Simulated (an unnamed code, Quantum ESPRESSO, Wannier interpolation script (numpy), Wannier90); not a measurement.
# AlFe3: cost and accuracy of the Hall conductivities, part 3 of 3

Aim: repeat the whole chain for AlFe3 with tighter settings, and see what each step buys.

unnamed code; PBE, plane waves, spinors with spin–orbit coupling; Wannier interpolation.

So far. Step 8 (The state with spin–orbit coupling, the unnamed code): Against the run before, the free energy moves by -127 meV an atom.

### 10. Sums over the zone

Level of this step: Wannier interpolation of PBE plane-wave DFT on spinors with spin-orbit coupling, norm-conserving fully relativistic potentials; rigid bands, intrinsic parts; majority spin along the axis (Wannier interpolation script (numpy)).

The script again builds its own model from the overlaps and sums it.

Contents of berry.in:

```
seed = w
model = projections
fermi_energy = 15.83317
temperature = 300
threads = 16
electrons = 27
moments = 0.000 0.000 -0.062  -0.000 -0.000 2.351  0.000 0.000 1.987  0.000 0.000 1.987
meshes = 30 30 30  65 65 65  95 95 95
reduce_mesh = true
outer_window = 6.06 63.03
frozen_window = 6.06 19.83
subspace_iterations = 15
spread_steps = 150
start = atomic
broadening = 0.1
plane = -0.0 -0.5 -0.5  0 1 0  0 0 1
plane_points = 61
node_window = 0.2
node_mesh = 10
tight_binding_limit = true
bands_file = bands.tsv
path = 0 0 0  0.5 0 0.5  0.625 0.25 0.625  0.375 0.375 0.75  0 0 0  0.5 0.5 0.5
check_window = 1.5
```

Run with:

```console
python berry.py berry.in
```

The log of the run:

```text
Wannier interpolation of Berry-phase quantities

 bands 166, functions 62, k-points 125 (5 5 5), neighbours 8
 states in the outer window: 120 to 141; frozen: 32 to 38
 subspace: Omega_I = 38.6843 A^2 after 15 iterations; least singular value of the projections 8.28e-02; spread descent 22 steps; share on the trial orbitals 0.9881
 total spread 64.4314 A^2
   n      centre (A)                     spread (A^2)
   1    0.0000    0.0000    0.0000     1.2458
   2    0.0000    0.0000    0.0000     1.2500
   3    0.0000    0.0000    0.0000     1.3138
   4    0.0000    0.0000    0.0000     1.3087
   5    0.0000    0.0000    0.0000     1.3139
   6    0.0000    0.0000    0.0000     1.3087
[...]
sums are averaged over 16 operations of the point group (8 with time reversal)
 Fermi level of the model for 27 electrons at 300 K: 15.8083 eV (-25 meV from the typed one)

 bands on the path within 1.5 eV of the Fermi level: miss against the run's own, r.m.s. 3.5 meV, largest 35 meV (2179 levels)
 model ready after 51 s

 anomalous Hall conductivity at the Fermi level (S/cm)
   mesh            T = 0: yz          zx          xy    |  T: yz          zx          xy       seconds   points summed
   30   30   30          0.0         0.0      -546.3  |         0.0         0.0      -513.9      20.5     27000
   65   65   65          0.0         0.0      -457.4  |         0.0         0.0      -500.8      16.6     24500
   95   95   95          0.0         0.0      -515.3  |         0.0         0.0      -508.6      44.2     68750
 mesh 30 30 30: spin Hall z:xy x:yz y:zx    -141.4      48.3      93.5; orbital    2173.3    2214.4    2184.7; Nernst   0.000   0.000  -3.684
 mesh 65 65 65: spin Hall z:xy x:yz y:zx    -141.6      45.2      87.6; orbital    2171.6    2214.3    2182.4; Nernst   0.000   0.000  -4.102
 mesh 95 95 95: spin Hall z:xy x:yz y:zx    -141.7      45.2      88.8; orbital    2170.0    2214.0    2181.5; Nernst   0.000   0.000  -3.789
 without the off-diagonal position elements, mesh 65 65 65, at T:         0.0         0.0      -499.0
 largest part removed by the averaging on the shifted mesh 30 30 30 (noise of model and mesh): ahc 10, shc 11, ohc 7

 at the Fermi level, T = 300 K: states below 27.000, density of states 3.988 /eV a cell
 anomalous Nernst conductivity yz zx xy (A/(m K)):     0.000     0.000    -3.789
 plasma energies xx yy zz (eV):    4.496    4.496    4.482
 spin moment of the model (muB):    0.000    0.000    6.362
 orbital moment about the atoms (muB):   0.0000   0.0000   0.2176
 spin Hall conductivity ((hbar/e) S/cm); rows current, columns field
   x         0.0        0.0        0.0
             0.0        0.0       45.2
             0.0      -88.8        0.0
   y         0.0        0.0      -45.2
             0.0        0.0        0.0
            88.8        0.0        0.0
   z         0.0     -141.7        0.0
           141.7        0.0        0.0
             0.0        0.0        0.0
 orbital (atom-centred) Hall conductivity ((hbar/e) S/cm); rows current, columns field
   x         0.0        0.0        0.0
             0.0        0.0     2214.0
             0.0    -2181.5        0.0
   y         0.0        0.0    -2214.0
             0.0        0.0        0.0
          2181.5        0.0        0.0
   z         0.0     2170.0        0.0
         -2170.0        0.0        0.0
             0.0        0.0        0.0
[...]
curvature map on 61 x 61 points: largest |Omega| x y z (A^2)      305.1      293.0      860.6

 touching points of neighbouring bands within 0.2 eV: 40 found (27 s; the search isn't exhaustive)
    k (fractional)              lower band  E-EF (eV)  Chern number
  -0.0075   0.3215   0.3139       26       0.108 line or unresolved
   0.3215  -0.0075   0.3139       26       0.108 line or unresolved
  -0.3632  -0.0135  -0.3767       26       0.034 line or unresolved
  -0.0135  -0.3632  -0.3767       26       0.034 line or unresolved
   0.1325   0.4343   0.0000       26      -0.080 line or unresolved
   0.4343   0.1325   0.0000       26      -0.080 line or unresolved
  -0.4091  -0.4249   0.0000       28       0.032 line or unresolved
  -0.4249  -0.4091   0.0000       28       0.032 line or unresolved
  -0.2912   0.3116   0.0204       26      -0.199 line or unresolved
   0.3116  -0.2912   0.0204       26      -0.199 line or unresolved
   0.2820  -0.3232   0.0000       27      -0.195 line or unresolved
  -0.3232   0.2820   0.0000       27      -0.195 line or unresolved
   0.0102   0.4292   0.4190       28       0.012 line or unresolved
   0.4292   0.0102   0.4190       28       0.012 line or unresolved
   0.0196   0.3835   0.4031       26       0.010 line or unresolved
   0.3835   0.0196   0.4031       26       0.010 line or unresolved
   0.4332  -0.1532   0.0000       27      -0.149 line or unresolved
  -0.1532   0.4332   0.0000       27      -0.149 line or unresolved
   0.4166   0.4166   0.0000       28       0.034 line or unresolved
   0.3232   0.3232  -0.3948       27      -0.195 line or unresolved
   0.0923  -0.3987   0.4367       29      -0.039 line or unresolved
  -0.3987   0.0923   0.4367       29      -0.039 line or unresolved
  -0.3850   0.1150   0.5000       28      -0.161 line or unresolved
   0.1150  -0.3850   0.5000       28      -0.161 line or unresolved
  -0.4927   0.2453  -0.2474       29      -0.092 line or unresolved
   0.2453  -0.4927  -0.2474       29      -0.092 line or unresolved
  -0.0029  -0.0029   0.3576       28       0.184       -1
  -0.3851   0.4549   0.0698       29      -0.059 line or unresolved
   0.4549  -0.3851   0.0698       29      -0.059 line or unresolved
  -0.4587  -0.4587   0.0000       29       0.039 line or unresolved
  -0.3604  -0.3604  -0.3576       28       0.184       -1
   0.4457   0.4457   0.2603       27      -0.068 line or unresolved
  -0.1532  -0.1532   0.4136       27      -0.149 line or unresolved
   0.3604   0.3604   0.3576       28       0.184       +1
   0.2891  -0.3898   0.3211       27      -0.185 line or unresolved
  -0.3898   0.2891   0.3211       27      -0.185 line or unresolved
  -0.2417   0.3263   0.0000       27      -0.113 line or unresolved
   0.3263  -0.2417   0.0000       27      -0.113 line or unresolved
  -0.4457  -0.4457  -0.2603       27      -0.068 line or unresolved
  -0.1855  -0.1855   0.2603       27      -0.068 line or unresolved

 done after 189 s
```

Wall time 3.2 min (16 threads of Intel Xeon 6975P-C (Granite Rapids), shared host); peak memory 2 GiB.

Counting electrons on the dense mesh moves the Fermi energy by -25 meV from the typed one; the mesh and smearing of the self-consistent run and the miss of the model all enter. All sums of the script use the moved value.

The model follows the run's bands within 1.5 eV of the Fermi energy to 3.5 meV r.m.s. and 35 meV at worst, inside the 50 and 400 meV that were set as limits.

On the meshes from coarse to fine the Hall conductivity along the spin axis at 300 K reads -514, -501 and -509 S/cm. The last step changes it by about 2 %, so at the Fermi energy the sum has settled for this model.

On the meshes from coarse to fine the spin Hall component z:xy at 300 K reads -141, -142 and -142 (hbar/e) S/cm. The last step changes it by under 1 %, so at the Fermi energy the sum has settled for this model.

### 11. Trends

| run | Hall conductivity along the spin axis (S/cm) | spin Hall conductivity ((hbar/e) S/cm) | miss along the path near the Fermi energy, r.m.s. (eV) |
| --- | --- | --- | --- |
| 860 eV, SCF 5×5×5, Wannier 4×4×4 | -494 | -151 | 0.0113 |
| 980 eV, SCF 6×6×6, Wannier 4×4×4 | -638 | -164 | 0.0121 |
| 1220 eV, SCF 8×8×8, Wannier 5×5×5 | -509 | -142 | 0.00345 |

The runs together. The anomalous Hall conductivity by shift of the Fermi energy, zero at the neutral filling:

| shift of the Fermi energy (eV) | 860 eV, SCF 5×5×5, Wannier 4×4×4 (S/cm) | 980 eV, SCF 6×6×6, Wannier 4×4×4 (S/cm) | 1220 eV, SCF 8×8×8, Wannier 5×5×5 (S/cm) |
| --- | --- | --- | --- |
| -1.4 | -334 | -304 | -207 |
| -1.2 | -72.6 | -274 | -249 |
| -1.0 | -50.8 | -64.4 | -58.9 |
| -0.8 | -496 | -594 | -156 |
| -0.6 | -1169 | -1331 | -1268 |
| -0.4 | -943 | -847 | -1012 |
| -0.2 | -390 | -395 | -389 |
| 0.0 | -494 | -638 | -509 |
| 0.2 | -92.2 | -108 | -86.9 |
| 0.4 | -152 | -133 | -155 |
| 0.6 | -180 | -214 | -211 |
| 0.8 | -91 | -103 | -90.4 |
| 1.0 | -95.6 | -89.9 | -97 |
| 1.2 | -242 | -261 | -242 |
| 1.4 | -364 | -458 | -323 |

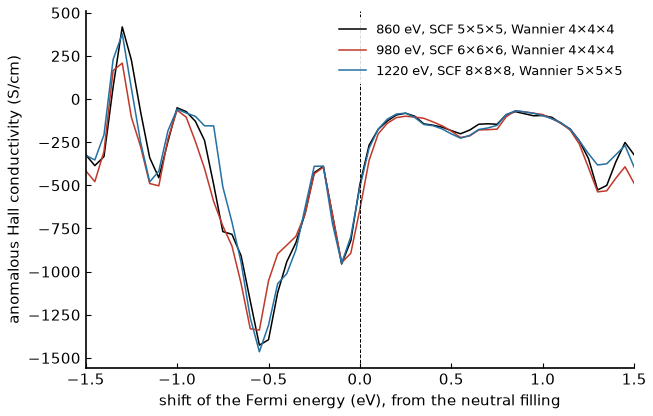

Anomalous Hall conductivity, plotted against shift of the Fermi energy.

### 12. Summary of results

- Hall conductivity along the spin axis, 860 eV, SCF 5×5×5, Wannier 4×4×4: -494 S/cm
- Hall conductivity along the spin axis, 980 eV, SCF 6×6×6, Wannier 4×4×4: -638 S/cm
- Hall conductivity along the spin axis, 1220 eV, SCF 8×8×8, Wannier 5×5×5: -509 S/cm

From the first to the last of the runs compared the Hall conductivity along the spin axis goes from -494 to -509 S/cm; the last two still differ by 129, so even the tightest is not shown to be converged. The spin Hall value goes -151 → -164 → -142. Even the last cutoff lies under the one recommended for the potentials. The net moment goes 6.26 → 6.42 → 6.29 μB, and the miss along the path 11 → 12 → 3.5 meV. Only the intrinsic part is computed; wherever there are carriers, scattering adds side-jump and skew parts of either sign. The typed magnetic state was kept; it was not shown to be the lowest, and a real sample may order otherwise. The cell comes from a database of computed structures and need not be a phase that has been made.

[Logs and program files are shortened in this print: banners, set-up blocks, solver, clock and traceback lines can be left out without a mark of their own.]

[Logs are printed without paths, hosts, clocks, repeated set-up lines and the standing remarks that a program may print on its own settings, such as how far it seeks lower states.]

[Hosts, paths, dates, database ids (printed as entryN), source tags and the programs' standing remarks are cut or masked in the printed files.]

[Where a cell is said to come from a database of computed structures, the database is the Materials Project.]

[Lattice constants of own cells that a recipe calls measured were typed without a cited source.]

[This study's Quantum ESPRESSO runs used version 7.5.]
